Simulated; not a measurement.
# TaHO (triplet): PBE, r2SCAN, PBE0, B3LYP, wB97M-V, B2PLYP over vertical spin and charge gaps, def2-TZVPP

How well do these functionals follow the top wave-function level for TaHO (triplet) over vertical spin and charge gaps?

Program: an electronic-structure code, Gaussian basis. Level of theory: def2-TZVPP, all electrons in the functionals, frozen cores in the correlation of double hybrids and RPA. These are calculated values, not measurements.

To be run: PBE, r2SCAN, PBE0, B3LYP, wB97M-V, B2PLYP, at charge 0, triplet; charge 0, singlet; charge 0, quintet; charge 1, doublet; charge 1, quartet.

10 further runs of the same task are left out: 4 for a known fault of the program, 6 set aside as unsound or not needed. Runs told in other sessions of the task aren't counted.

## Step 1: What is computed

The geometry is a PBE0/def2-TZVP stationary point (not a proven minimum). No spin-orbit coupling is included. Elements past krypton take def2 core potentials.

3 atoms, charge 0, spin multiplicity 3.

Atoms are counted from 1 here; the program's logs count them from 0.

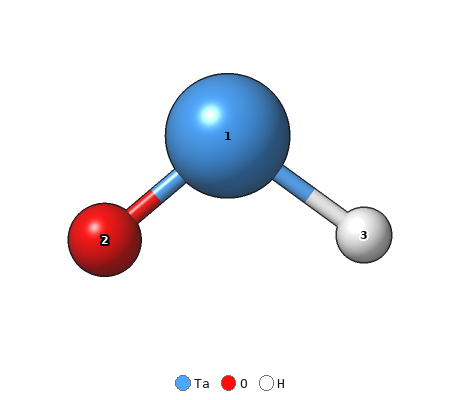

The geometry (tantalum blue, oxygen red, hydrogen white); atoms are numbered from 1 in the order of the file.

No dispersion term is added; wB97M-V holds VV10 nonlocal correlation. B3LYP takes the VWN-RPA correlation.

The geometry shown and the zero of energy belong to the point charge 0, triplet. The yardstick, UCCSD(T), and other wave-function levels (R restricted, U unrestricted, valence and pair active spaces) come from earlier runs.

## Step 2: PBE, charge 0, triplet

Input file in.yaml:

```yaml
crystal:
  periodic: [false, false, false]
  atoms:
    - {symbol: Ta, position_ang: [0.000000, -0.016196, 0.134207]}
    - {symbol: O, position_ang: [0.000000, 0.077043, -1.558659]}
    - {symbol: H, position_ang: [0.000000, 1.684643, 0.648045]}
basis:
  gaussian: {orbitals: def2-TZVPP}
magnetization: {spin_polarized: true, initial_magnetization: 2}
hamiltonian: {xc: {name: PBE}}
output: {orbitals: {seedname: orbitals}}
```

Started as:

```
$ dft run in.yaml --threads 2 --pin off --events-out ev --progress --plain --max-ram 24576MiB --backend cuda --devices 0, --max-vram 18GiB
```

Log, cut to the lines that bear on the results:

```text
Functional definition: PBE
  name "PBE"
  cite "Perdew, Burke & Ernzerhof, Phys. Rev. Lett. 77, 3865 (1996) doi:10.1103/PhysRevLett.77.3865"
  parent pbe
[...]
547 factors; their error is unknown
[...]
mean field -3613.53886633 eV, -132.7951039931 hartree, gradient 1.9e-5 eV, S^2 2.010496; 5 other end points of the search recorded, 0 dependent functions left out
reference -3613.53891156 eV, -132.7951056553 hartree; 12, 10 occupied and 89, 91 virtual orbitals, 547 factors
Total energy: -3613.53891156 eV, -132.7951056553 hartree
```

It took 3.3 s on 1 × H100 (card shared with other runs) with 2 threads of AMD EPYC 7R13, shared host; peak host memory 0.77 GiB.

From the report: ⟨S²⟩ of the determinant 2.010 (pure triplet: 2.00).

## Step 3: PBE, charge 0, singlet

Edit in.yaml of step 2 so:

```diff
@@ -8,3 +8,3 @@
   gaussian: {orbitals: def2-TZVPP}
-magnetization: {spin_polarized: true, initial_magnetization: 2}
+magnetization: {spin_polarized: true, initial_magnetization: 0}
 hamiltonian: {xc: {name: PBE}}
```

Started as:

```
$ dft run in.yaml --threads 1 --pin off --events-out ev --progress --plain --max-ram 4096MiB --backend cpu
```

Log, cut to the lines that bear on the results:

```text
Functional definition: PBE
  name "PBE"
  cite "Perdew, Burke & Ernzerhof, Phys. Rev. Lett. 77, 3865 (1996) doi:10.1103/PhysRevLett.77.3865"
  parent pbe
[...]
547 factors; their error is unknown
[...]
mean field -3613.44876161 eV, -132.7917927057 hartree, gradient 2.8e-5 eV, S^2 0.814680; 16 other end points of the search recorded, 0 dependent functions left out
reference -3613.44880362 eV, -132.7917942493 hartree; 11, 11 occupied and 90, 90 virtual orbitals, 547 factors
Total energy: -3613.44880362 eV, -132.7917942493 hartree
```

Wall time 24 s (1 thread of AMD EPYC 7R13, shared host).

From the report: ⟨S²⟩ of the determinant 0.815 (pure singlet: 0.00). The determinant of PBE (⟨S²⟩ 0.81) is far from a pure spin state, so its energy mixes those of several spin states; that is harmless only where they are near-degenerate.

From charge 0, triplet: +0.090 eV.

## Step 4: PBE, charge 0, quintet

Edit in.yaml of step 3 so:

```diff
@@ -8,3 +8,3 @@
   gaussian: {orbitals: def2-TZVPP}
-magnetization: {spin_polarized: true, initial_magnetization: 0}
+magnetization: {spin_polarized: true, initial_magnetization: 4}
 hamiltonian: {xc: {name: PBE}}
```

Started as:

```
$ dft run in.yaml --threads 2 --pin off --events-out ev --progress --plain --max-ram 24576MiB --backend cuda --devices 0, --max-vram 18GiB
```

Log, cut to the lines that bear on the results:

```text
Functional definition: PBE
  name "PBE"
  cite "Perdew, Burke & Ernzerhof, Phys. Rev. Lett. 77, 3865 (1996) doi:10.1103/PhysRevLett.77.3865"
  parent pbe
[...]
547 factors; their error is unknown
[...]
mean field -3609.28507534 eV, -132.6387800576 hartree, gradient 1.1e-5 eV, S^2 6.008654; 13 other end points of the search recorded, 0 dependent functions left out
reference -3609.28512573 eV, -132.6387819094 hartree; 13, 9 occupied and 88, 92 virtual orbitals, 547 factors
Total energy: -3609.28512573 eV, -132.6387819094 hartree
```

It took 6 s on 1 × H100 (card shared with other runs) with 2 threads of AMD EPYC 7R13, shared host; peak host memory 0.78 GiB.

From the report: ⟨S²⟩ of the determinant 6.009 (pure quintet: 6.00).

From charge 0, triplet: +4.254 eV.

## Step 5: PBE, charge 1, doublet

Edit in.yaml of step 4 so:

```diff
@@ -8,3 +8,4 @@
   gaussian: {orbitals: def2-TZVPP}
-magnetization: {spin_polarized: true, initial_magnetization: 4}
+total_charge: 1
+magnetization: {spin_polarized: true, initial_magnetization: 1}
 hamiltonian: {xc: {name: PBE}}
```

Launched as before.

Log, cut to the lines that bear on the results:

```text
Functional definition: PBE
  name "PBE"
  cite "Perdew, Burke & Ernzerhof, Phys. Rev. Lett. 77, 3865 (1996) doi:10.1103/PhysRevLett.77.3865"
  parent pbe
[...]
547 factors; their error is unknown
[...]
mean field -3605.75864320 eV, -132.5091860666 hartree, gradient 1.1e-5 eV, S^2 0.754990; 4 other end points of the search recorded, 0 dependent functions left out
reference -3605.75868124 eV, -132.5091874644 hartree; 11, 10 occupied and 90, 91 virtual orbitals, 547 factors
Total energy: -3605.75868124 eV, -132.5091874644 hartree
```

Wall time 3.6 s (1 × H100 (card shared with other runs) with 2 threads of AMD EPYC 7R13, shared host); peak host memory 0.78 GiB.

From the report: ⟨S²⟩ of the determinant 0.755 (pure doublet: 0.75).

From charge 0, triplet: +7.780 eV.

## Step 6: PBE, charge 1, quartet

Edit in.yaml of step 5 so:

```diff
@@ -9,3 +9,3 @@
 total_charge: 1
-magnetization: {spin_polarized: true, initial_magnetization: 1}
+magnetization: {spin_polarized: true, initial_magnetization: 3}
 hamiltonian: {xc: {name: PBE}}
```

Launched as before.

Log, cut to the lines that bear on the results:

```text
Functional definition: PBE
  name "PBE"
  cite "Perdew, Burke & Ernzerhof, Phys. Rev. Lett. 77, 3865 (1996) doi:10.1103/PhysRevLett.77.3865"
  parent pbe
[...]
547 factors; their error is unknown
[...]
mean field -3602.62389680 eV, -132.3939862612 hartree, gradient 2.8e-5 eV, S^2 3.764199; 8 other end points of the search recorded, 0 dependent functions left out
reference -3602.62393984 eV, -132.3939878428 hartree; 12, 9 occupied and 89, 92 virtual orbitals, 547 factors
Total energy: -3602.62393984 eV, -132.3939878428 hartree
```

It took 10 s on 1 × H100 (card shared with other runs) with 2 threads of AMD EPYC 7R13, shared host; peak host memory 0.78 GiB.

From the report: ⟨S²⟩ of the determinant 3.764 (pure quartet: 3.75).

From charge 0, triplet: +10.915 eV.

## Step 7: r2SCAN, charge 0, triplet

Edit in.yaml of step 6 so:

```diff
@@ -8,5 +8,3 @@
   gaussian: {orbitals: def2-TZVPP}
-total_charge: 1
-magnetization: {spin_polarized: true, initial_magnetization: 3}
-hamiltonian: {xc: {name: PBE}}
-output: {orbitals: {seedname: orbitals}}
+magnetization: {spin_polarized: true, initial_magnetization: 2}
+hamiltonian: {xc: {name: r2SCAN}}
```

The command is unchanged.

Log, cut to the lines that bear on the results:

```text
Functional definition: r2SCAN
  name "r2SCAN"
  cite "Furness, Kaplan, Ning, Perdew & Sun, J. Phys. Chem. Lett. 11, 8208 (2020) doi:10.1021/acs.jpclett.0c02405"
  cite "Furness, Kaplan, Ning, Perdew & Sun, J. Phys. Chem. Lett. 11, 9248 (2020) doi:10.1021/acs.jpclett.0c03077"
  parent r2scan
[...]
547 factors; their error is unknown
[...]
mean field -3614.53517140 eV, -132.8317175288 hartree, gradient 1.9e-5 eV, S^2 2.015128; 4 other end points of the search recorded, 0 dependent functions left out
reference -3614.53518949 eV, -132.8317181938 hartree; 12, 10 occupied and 89, 91 virtual orbitals, 547 factors
Total energy: -3614.53518949 eV, -132.8317181938 hartree
```

Wall time 6 s (1 × H100 (card shared with other runs) with 2 threads of AMD EPYC 7R13, shared host); peak host memory 0.82 GiB.

From the report: ⟨S²⟩ of the determinant 2.015 (pure triplet: 2.00).

## Step 8: r2SCAN, charge 0, singlet

Edit in.yaml of step 7 so:

```diff
@@ -8,3 +8,4 @@
   gaussian: {orbitals: def2-TZVPP}
-magnetization: {spin_polarized: true, initial_magnetization: 2}
+magnetization: {spin_polarized: true, initial_magnetization: 0}
 hamiltonian: {xc: {name: r2SCAN}}
+output: {forces: true}
```

Started as:

```
$ dft run in.yaml --threads 1 --pin off --events-out ev --progress --plain --max-ram 4096MiB --backend cpu
```

Log:

```text
Functional definition: r2SCAN
  name "r2SCAN"
  cite "Furness, Kaplan, Ning, Perdew & Sun, J. Phys. Chem. Lett. 11, 8208 (2020) doi:10.1021/acs.jpclett.0c02405"
  cite "Furness, Kaplan, Ning, Perdew & Sun, J. Phys. Chem. Lett. 11, 9248 (2020) doi:10.1021/acs.jpclett.0c03077"
  parent r2scan
  parameter k0 = 0.174
  parameter k1 = 0.065
  parameter a1 = 4.9479
  exchange = r2scan_x(k0 = k0, k1 = k1, a1 = a1)
  correlation = r2scan_c
547 factors; their error is unknown
mean field evaluation 1: about -3604.0223 eV, gradient 5.2e1 eV
mean field evaluation 2: about -3377.0621 eV, gradient 1.8e2 eV
mean field evaluation 4: about -3612.0558 eV, gradient 1.9e1 eV
mean field evaluation 8: about -3613.9139 eV, gradient 1.5e-1 eV
mean field evaluation 16: about -3613.9029 eV, gradient 3.1e-4 eV
mean field evaluation 32: about -3614.4351 eV, gradient 2.8e-5 eV
mean field evaluation 64: about -3614.0990 eV, gradient 7.7e-5 eV
mean field evaluation 96: about -3613.4082 eV, gradient 8.7e0 eV
mean field evaluation 128: about -3612.6707 eV, gradient 6.8e-1 eV
mean field -3614.43512342 eV, -132.8280408334 hartree, gradient 7.1e-6 eV, S^2 0.900230; 13 other end points of the search recorded, 0 dependent functions left out
the calculation of the forces begins
reference -3614.43514321 eV, -132.8280415608 hartree; 11, 11 occupied and 90, 90 virtual orbitals, 547 factors
Total energy: -3614.43514321 eV, -132.8280415608 hartree
Atom 0 at     0.000000    -0.016196     0.134207 Å, force    -0.000000    -0.016483     0.252427 eV/Å
Atom 1 at     0.000000     0.077043    -1.558659 Å, force    -0.000000     0.063155    -0.185644 eV/Å
Atom 2 at     0.000000     1.684643     0.648045 Å, force     0.000000    -0.046672    -0.066783 eV/Å
Dipole moment:    -0.000000    -0.358481     0.649951 e Å
```

Wall time 39 s (1 thread of AMD EPYC 7R13, shared host); peak memory 0.29 GiB.

From the report: ⟨S²⟩ of the determinant 0.900 (pure singlet: 0.00). The determinant of r2SCAN (⟨S²⟩ 0.90) is far from a pure spin state, so its energy mixes those of several spin states; that is harmless only where they are near-degenerate.

From charge 0, triplet: +0.100 eV.

## Step 9: r2SCAN, charge 0, quintet

Edit in.yaml of step 8 so:

```diff
@@ -8,4 +8,3 @@
   gaussian: {orbitals: def2-TZVPP}
-magnetization: {spin_polarized: true, initial_magnetization: 0}
+magnetization: {spin_polarized: true, initial_magnetization: 4}
 hamiltonian: {xc: {name: r2SCAN}}
-output: {forces: true}
```

Started as:

```
$ dft run in.yaml --threads 2 --pin off --events-out ev --progress --plain --max-ram 24576MiB --backend cuda --devices 0, --max-vram 18GiB
```

Log, cut to the lines that bear on the results:

```text
Functional definition: r2SCAN
  name "r2SCAN"
  cite "Furness, Kaplan, Ning, Perdew & Sun, J. Phys. Chem. Lett. 11, 8208 (2020) doi:10.1021/acs.jpclett.0c02405"
  cite "Furness, Kaplan, Ning, Perdew & Sun, J. Phys. Chem. Lett. 11, 9248 (2020) doi:10.1021/acs.jpclett.0c03077"
  parent r2scan
[...]
547 factors; their error is unknown
[...]
mean field -3610.38471817 eV, -132.6791911860 hartree, gradient 1.4e-5 eV, S^2 6.014166; 11 other end points of the search recorded, 0 dependent functions left out
reference -3610.38473873 eV, -132.6791919418 hartree; 13, 9 occupied and 88, 92 virtual orbitals, 547 factors
Total energy: -3610.38473873 eV, -132.6791919418 hartree
```

Run time: 5.5 s. Hardware: 1 × H100 (card shared with other runs) with 2 threads of AMD EPYC 7R13, shared host; peak host memory 0.82 GiB.

From the report: ⟨S²⟩ of the determinant 6.014 (pure quintet: 6.00).

From charge 0, triplet: +4.150 eV.

## Step 10: r2SCAN, charge 1, doublet

Edit in.yaml of step 9 so:

```diff
@@ -8,3 +8,5 @@
   gaussian: {orbitals: def2-TZVPP}
-magnetization: {spin_polarized: true, initial_magnetization: 4}
+total_charge: 1
+magnetization: {spin_polarized: true, initial_magnetization: 1}
 hamiltonian: {xc: {name: r2SCAN}}
+output: {forces: true}
```

The command is unchanged.

Log:

```text
Functional definition: r2SCAN
  name "r2SCAN"
  cite "Furness, Kaplan, Ning, Perdew & Sun, J. Phys. Chem. Lett. 11, 8208 (2020) doi:10.1021/acs.jpclett.0c02405"
  cite "Furness, Kaplan, Ning, Perdew & Sun, J. Phys. Chem. Lett. 11, 9248 (2020) doi:10.1021/acs.jpclett.0c03077"
  parent r2scan
  parameter k0 = 0.174
  parameter k1 = 0.065
  parameter a1 = 4.9479
  exchange = r2scan_x(k0 = k0, k1 = k1, a1 = a1)
  correlation = r2scan_c
547 factors; their error is unknown
mean field evaluation 1: about -3577.3639 eV, gradient 9.0e1 eV
mean field evaluation 2: about -3253.1530 eV, gradient 2.1e2 eV
mean field evaluation 4: about -3605.3588 eV, gradient 1.6e1 eV
mean field evaluation 8: about -3606.4150 eV, gradient 3.0e-1 eV
mean field evaluation 16: about -3606.4069 eV, gradient 3.1e-3 eV
mean field evaluation 32: about -3606.6678 eV, gradient 1.3e-2 eV
mean field -3606.66773920 eV, -132.5425947283 hartree, gradient 6.4e-6 eV, S^2 0.759193; 4 other end points of the search recorded, 0 dependent functions left out
the calculation of the forces begins
reference -3606.66775206 eV, -132.5425952008 hartree; 11, 10 occupied and 90, 91 virtual orbitals, 547 factors
Total energy: -3606.66775206 eV, -132.5425952008 hartree
Atom 0 at     0.000000    -0.016196     0.134207 Å, force    -0.000000     0.071380    -1.171700 eV/Å
Atom 1 at     0.000000     0.077043    -1.558659 Å, force     0.000000     0.226639     1.573574 eV/Å
Atom 2 at     0.000000     1.684643     0.648045 Å, force     0.000000    -0.298019    -0.401874 eV/Å
Dipole moment:    -0.000000    -0.496584     0.778741 e Å
```

It took 7 s on 1 × H100 (card shared with other runs) with 2 threads of AMD EPYC 7R13, shared host; peak host memory 0.82 GiB.

From the report: ⟨S²⟩ of the determinant 0.759 (pure doublet: 0.75).

From charge 0, triplet: +7.867 eV.

## Step 11: r2SCAN, charge 1, quartet

Edit in.yaml of step 10 so:

```diff
@@ -9,4 +9,3 @@
 total_charge: 1
-magnetization: {spin_polarized: true, initial_magnetization: 1}
+magnetization: {spin_polarized: true, initial_magnetization: 3}
 hamiltonian: {xc: {name: r2SCAN}}
-output: {forces: true}
```

The command is unchanged.

Log, cut to the lines that bear on the results:

```text
Functional definition: r2SCAN
  name "r2SCAN"
  cite "Furness, Kaplan, Ning, Perdew & Sun, J. Phys. Chem. Lett. 11, 8208 (2020) doi:10.1021/acs.jpclett.0c02405"
  cite "Furness, Kaplan, Ning, Perdew & Sun, J. Phys. Chem. Lett. 11, 9248 (2020) doi:10.1021/acs.jpclett.0c03077"
  parent r2scan
[...]
547 factors; their error is unknown
[...]
mean field -3603.67292738 eV, -132.4325374240 hartree, gradient 2.4e-5 eV, S^2 3.771370; 7 other end points of the search recorded, 0 dependent functions left out
reference -3603.67294260 eV, -132.4325379831 hartree; 12, 9 occupied and 89, 92 virtual orbitals, 547 factors
Total energy: -3603.67294260 eV, -132.4325379831 hartree
```

It took 6.5 s on 1 × H100 (card shared with other runs) with 2 threads of AMD EPYC 7R13, shared host; peak host memory 0.82 GiB.

From the report: ⟨S²⟩ of the determinant 3.771 (pure quartet: 3.75).

From charge 0, triplet: +10.862 eV.

## Step 12: PBE0, charge 0, triplet

Edit in.yaml of step 11 so:

```diff
@@ -8,4 +8,4 @@
   gaussian: {orbitals: def2-TZVPP}
-total_charge: 1
-magnetization: {spin_polarized: true, initial_magnetization: 3}
-hamiltonian: {xc: {name: r2SCAN}}
+magnetization: {spin_polarized: true, initial_magnetization: 2}
+hamiltonian: {xc: {name: PBE0}}
+output: {orbitals: {seedname: orbitals}}
```

Launched as before.

Log, cut to the lines that bear on the results:

```text
Functional definition: PBE0
  name "PBE0"
  cite "Adamo & Barone, J. Chem. Phys. 110, 6158 (1999) doi:10.1063/1.478522"
  cite "Perdew, Burke & Ernzerhof, Phys. Rev. Lett. 77, 3865 (1996) doi:10.1103/PhysRevLett.77.3865"
  parent pbe
[...]
618 factors; their error is unknown
[...]
mean field -3612.05793110 eV, -132.7406806273 hartree, gradient 3.4e-5 eV, S^2 2.012862; 3 other end points of the search recorded, 0 dependent functions left out
reference -3612.05796446 eV, -132.7406818531 hartree; 12, 10 occupied and 89, 91 virtual orbitals, 618 factors
Total energy: -3612.05796446 eV, -132.7406818531 hartree
```

Run time: 3 s. Hardware: 1 × H100 (card shared with other runs) with 2 threads of AMD EPYC 7R13, shared host; peak host memory 0.79 GiB.

From the report: ⟨S²⟩ of the determinant 2.013 (pure triplet: 2.00).

## Step 13: PBE0, charge 0, singlet

Edit in.yaml of step 12 so:

```diff
@@ -8,4 +8,4 @@
   gaussian: {orbitals: def2-TZVPP}
-magnetization: {spin_polarized: true, initial_magnetization: 2}
+magnetization: {spin_polarized: true, initial_magnetization: 0}
 hamiltonian: {xc: {name: PBE0}}
-output: {orbitals: {seedname: orbitals}}
+output: {forces: true, orbitals: {seedname: orbitals}}
```

Started as:

```
$ dft run in.yaml --threads 1 --pin off --events-out ev --progress --plain --max-ram 4096MiB --backend cpu
```

Log, cut to the lines that bear on the results:

```text
Functional definition: PBE0
  name "PBE0"
  cite "Adamo & Barone, J. Chem. Phys. 110, 6158 (1999) doi:10.1063/1.478522"
  cite "Perdew, Burke & Ernzerhof, Phys. Rev. Lett. 77, 3865 (1996) doi:10.1103/PhysRevLett.77.3865"
  parent pbe
[...]
618 factors; their error is unknown
[...]
mean field -3611.91229240 eV, -132.7353285035 hartree, gradient 2.2e-5 eV, S^2 0.857228; 8 other end points of the search recorded, 0 dependent functions left out
[...]
reference -3611.91232340 eV, -132.7353296427 hartree; 11, 11 occupied and 90, 90 virtual orbitals, 618 factors
Total energy: -3611.91232340 eV, -132.7353296427 hartree
Atom 0 at     0.000000    -0.016196     0.134207 Å, force    -0.000002     0.081444    -0.356395 eV/Å
Atom 1 at     0.000000     0.077043    -1.558659 Å, force     0.000000     0.003080     0.407324 eV/Å
Atom 2 at     0.000000     1.684643     0.648045 Å, force     0.000002    -0.084524    -0.050929 eV/Å
Dipole moment:    -0.000000    -0.333090     0.664276 e Å
```

It took 10 s on 1 thread of AMD EPYC 7R13, shared host.

From the report: ⟨S²⟩ of the determinant 0.857 (pure singlet: 0.00). The determinant of PBE0 (⟨S²⟩ 0.86) is far from a pure spin state, so its energy mixes those of several spin states; that is harmless only where they are near-degenerate.

From charge 0, triplet: +0.146 eV.

(Part 1 of 3 ends here.)
